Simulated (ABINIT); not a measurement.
# A GW chain in ABINIT: CsBr (Fm-3m), part 3 of 3

How does a plane-wave GW calculation on CsBr (Fm-3m) run from the first input to the gap?

ABINIT 10.8.3; LDA and many-body steps on it, plane waves. Known limits of the many-body steps: not at the basis limit; no spin-orbit coupling; coarse k mesh.

So far. Step 4 (Empty states on the mesh, 2×2×2 mesh, 52 bands): On this mesh the gap is 3.939 eV. Step 5 (Screening, 2×2×2 mesh, 48 bands, screening to 87.1 eV): Local fields lower ε∞ by 16 %. On a Γ-centred mesh this coarse the value itself is usually too large, while a short band sum pulls it down.

## Step 6: Self-energy, 2×2×2 mesh, 48 bands, screening to 87.1 eV

The self-energy is evaluated for the states that the input lists, and the levels follow from it, in one-shot runs by the linearised quasiparticle equation.

This step: G0W0 on LDA, plane waves, norm-conserving pseudopotentials.

The input, run.abi:

```
acell 3*1.0 Angstrom
rprim 
  -0.000000000000 3.661035059300 3.661035059300
  3.661035059300 -0.000000000000 3.661035059300
  3.661035059300 3.661035059300 -0.000000000000
ntypat 2
znucl 55 35
natom 2
typat 1 2
xred 
  0.000000000000 0.000000000000 0.000000000000
  0.500000000000 0.500000000000 0.500000000000
pp_dirpath "pseudos"
pseudos "Cs.upf, Br.upf"
ecut 18
ngkpt 2 2 2
nshiftk 1
shiftk 0 0 0
kptopt 1
chksymbreak 0
istwfk *1
occopt 1
irdwfk 1
optdriver 4
nband 48
gwcalctyp 0
ecutsigx 18
symsigma 1
nkptgw 1
kptgw 
  0.0000000000 0.0000000000 0.0000000000
bdgw 
  6 12
ecuteps 3.2
irdscr 1
ppmodel 1
indata_prefix "in"
outdata_prefix "out"
tmpdata_prefix "tmp"
```

The run is started by

```sh
OMP_NUM_THREADS=1 mpirun -n 4 abinit run.abi > log
```

Numbers of over 12 decimals in the logs are rounded to 6 here.

The program printed:

```text
.Version 10.8.3 of ABINIT. v10.8.2 released Aug 2026.

 Symmetries : space group Fm -3 m (#225); Bravais cF (face-center cubic)
[... echo of the input left out ...]
== DATASET  1 ==================================================================
-   mpi_nproc: 4, omp_nthreads: 1 (-1 if OMP is not activated)

--- !DatasetInfo
iteration_state: {dtset: 1, }
dimensions: {natom: 2, nkpt: 3, mband: 48, nsppol: 1, nspinor: 1, nspden: 1, mpw: 2450, }
cutoff_energies: {ecut:  18.0, pawecutdg:  -1.0, }
electrons: {nelect:   1.60000000E+01, charge:   0.00000000E+00, occopt:   1.00000000E+00, tsmear:   1.00000000E-02, }

 SIGMA: Calculation of the GW corrections

 Based on a program developped by R.W. Godby, V. Olevano, G. Onida, and L. Reining.
 Incorporated in ABINIT by V. Olevano, G.-M. Rignanese, and M. Torrent.
.Using double precision arithmetic ; gwpc =  8

[... cell and pseudopotentials left out ...]
--------------------------------------------------------------------------------

 ==== K-mesh for the wavefunctions ====
 Number of points in the irreducible wedge :     3
[... list of points left out ...]
 Together with 48 symmetry operations and time-reversal symmetry
 yields     8 points in the full Brillouin Zone.

 ==== Q-mesh for screening function ====
 Number of points in the irreducible wedge :     3
[... list of points left out ...]
 Together with 48 symmetry operations and time-reversal symmetry
 yields     8 points in the full Brillouin Zone.

 vcoul_init : cutoff-mode = AUXILIARY_FUNCTION
 q-points for optical limit:   1
     1)      0.000010    0.000020    0.000030
 setmesh: FFT mesh size selected  =    40x   40x   40
          total number of points  =        64000

 Number of electrons calculated from density =   16.0000; Expected =   16.0000
 average of density, n =  0.024159
 r_s =    2.1459
 omega_plasma =   14.9933 [eV]

 === KS Band Gaps ===
  >>>> For spin  1
   Minimum direct gap =   3.9395 [eV], located at k-point      :   0.0000  0.0000  0.0000
   Fundamental gap    =   3.9395 [eV], Top of valence bands at :   0.0000  0.0000  0.0000
                                       Bottom of conduction at :   0.0000  0.0000  0.0000
 SIGMA fundamental parameters:
 PLASMON POLE MODEL  1
 number of plane-waves for SigmaX                 2421
 number of plane-waves for SigmaC and W            169
 number of plane-waves for wavefunctions          2421
 number of bands                                    48
 number of independent spin polarizations            1
 number of spinorial components                      1
 number of k-points in IBZ                           3
 number of q-points in IBZ                           3
 number of symmetry operations                      48
 number of k-points in BZ                            8
 number of q-points in BZ                            8
 number of frequencies for dSigma/dE                 9
 frequency step for dSigma/dE [eV]                0.25
 number of omega for Sigma on real axis              0
 max omega for Sigma on real axis  [eV]           0.00
 zcut for avoiding poles [eV]                     0.10

 EPSILON^-1 parameters (SCR file):
 dimension of the eps^-1 matrix on file            169
 dimension of the eps^-1 matrix used               169
 number of plane-waves for wavefunctions          2421
 number of bands                                    48
 number of q-points in IBZ                           3
 number of frequencies                               2
 number of real frequencies                          1
 number of imag frequencies                          1

 matrix elements of self-energy operator (all in [eV])

 Perturbative Calculation

--- !SelfEnergy_ee
iteration_state: {dtset: 1, }
kpoint     : [   0.000,    0.000,    0.000, ]
spin       : 1
KS_gap     :    3.939
QP_gap     :    6.070
Delta_QP_KS:    2.130
data: !SigmaeeData |
     Band     E0 <VxcDFT>   SigX SigC(E0)      Z dSigC/dE  Sig(E)    E-E0       E
        6  -0.460 -12.366 -15.784   2.378   0.811  -0.233 -13.209  -0.843  -1.304
        7  -0.460 -12.366 -15.784   2.378   0.811  -0.233 -13.209  -0.843  -1.304
        8  -0.460 -12.366 -15.784   2.378   0.811  -0.233 -13.209  -0.843  -1.304
        9   3.479  -6.429  -2.418  -2.520   0.864  -0.158  -5.142   1.287   4.766
       10   5.813  -7.333  -2.997  -2.522   0.853  -0.172  -5.785   1.548   7.361
       11   5.813  -7.333  -2.997  -2.522   0.853  -0.172  -5.785   1.548   7.361
       12   5.813  -7.333  -2.997  -2.522   0.853  -0.172  -5.785   1.548   7.361

== END DATASET(S) ==============================================================
================================================================================

 -outvars: echo values of variables after computation  --------
           etotal      0.0000000000E+00
            nband          48
             nkpt           3
          spgroup         225
 [... the other variables as echoed above ...]

 Calculation completed.
```

Wall time 2.5 s (4 MPI ranks of Arm Neoverse V2, shared host); peak memory 0.12 GiB; 9.5 s of CPU time.

This step gave:

| Quantity | Value |
| --- | --- |
| G0W0 gap on the points computed | 6.07 eV |
| starting gap on the mesh | 3.939 eV |
| k of the valence top | 0, 0, 0 |
| k of the conduction bottom | 0, 0, 0 |
| Z at the valence top | 0.811 |
| Z at the conduction bottom | 0.864 |
| least direct G0W0 gap on the computed points | 6.07 eV |

The gap on the mesh goes from 3.94 eV to 6.07 eV, a correction of +2.13 eV.

Limits: finite bands, cutoff and mesh; no spin-orbit coupling; coarse k mesh. v1 is the top filled band, c1 the lowest empty one. The levels before and after the correction (eV, zero at the valence-band top of each column):

```csv
,conduction bottom,valence top
Kohn-Sham,3.94,0.00
G0W0,6.07,0.00
```

```
             level  energy (eV)
Kohn-Sham  Γ v3-v1        0.000
Kohn-Sham     Γ c1        3.939
Kohn-Sham  Γ c2-c4        6.274
     G0W0  Γ v3-v1        0.000
     G0W0     Γ c1        6.070
     G0W0  Γ c2-c4        8.665
```

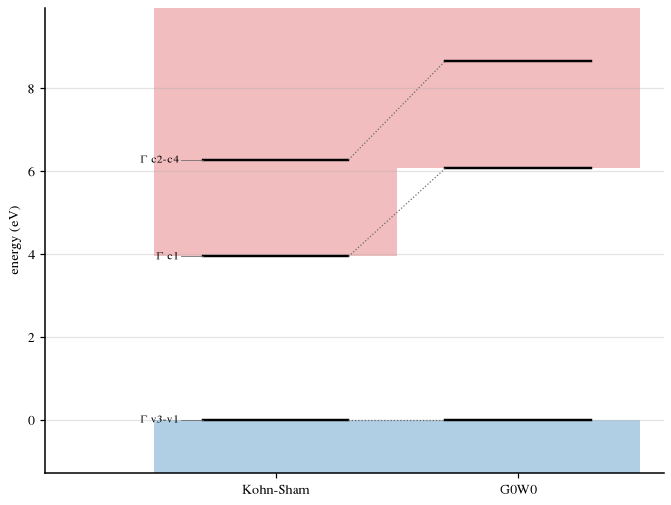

Levels before and after the correction. Shaded: valence and conduction bands.

## Step 7: Where the time went

Times are wall times on 4 MPI ranks of Arm Neoverse V2, shared host, good to a factor of about two.

| step | time | share | memory (GiB) |
| --- | --- | --- | --- |
| ground state | 6.1 s | 22 % | 0.29 |
| bands along the symmetry lines | 11 s | 40 % | 0.27 |
| empty states on the mesh | 5.4 s | 20 % | 0.25 |
| screening | 2.5 s | 9 % | 0.1 |
| self-energy | 2.5 s | 9 % | 0.12 |

## Step 8: What came out

| Property | Result |
| --- | --- |
| LDA gap | 3.94 eV, direct |
| G0W0 gap on the mesh | 6.07 eV |
| GW settings | 2×2×2 mesh, 48 bands, screening to 87.1 eV, Godby-Needs plasmon pole |
| known limits | not at the basis limit; no spin-orbit coupling; coarse k mesh |

What this shows: G0W0 moves the gap on the mesh from 3.94 eV to 6.07 eV (+2.13 eV), with Z of 0.81 and 0.86 at the edges. Local fields lower the RPA ε∞ on this mesh from 3.31 to 2.78; a Γ-centred mesh this coarse tends to raise both, most where the direct gap is narrow, while a short band sum lowers them. Only 1 of the mesh's irreducible points was corrected, so a valley elsewhere could overtake. The dearest step here is «bands along the symmetry lines». Bands and cutoff are finite, so the gap is not at the basis limit. The miss can reach some tenths of an eV and take either sign; the mesh is an error of its own. In the G0W0 run levels were corrected at 1 k point alone, so a gap called «on the mesh» is the least over those, and an edge elsewhere would be missed. The 2×2×2 mesh is coarse for this cell, which bears on the long-range parts of exchange and screening. The many-body steps are scalar-relativistic: spin-orbit coupling is not in them.

[Paths, hosts, dates, memory and timing lines, banners, echoed tables and standing remarks are left out of the program output.]

[Logs are printed without paths, hosts, clocks, repeated set-up lines and the standing remarks that a program may print on its own settings, such as how far it seeks lower states.]

[Runs of the session that timed out or met a known fault of the program may be left out.]

[Hosts, paths, dates, database ids (printed as entryN), source tags and the programs' standing remarks are cut or masked in the printed files.]

[G0W0 gaps are taken among the corrected bands and points alone; a level outside them can change the order at an edge.]

[Where the unnamed code stands beside ABINIT at settings called matched, ABINIT's density can come from a denser mesh and the files from another edition; pairs whose starting gaps differed by over 0.03 eV were left out, so agreement reads better than it is.]
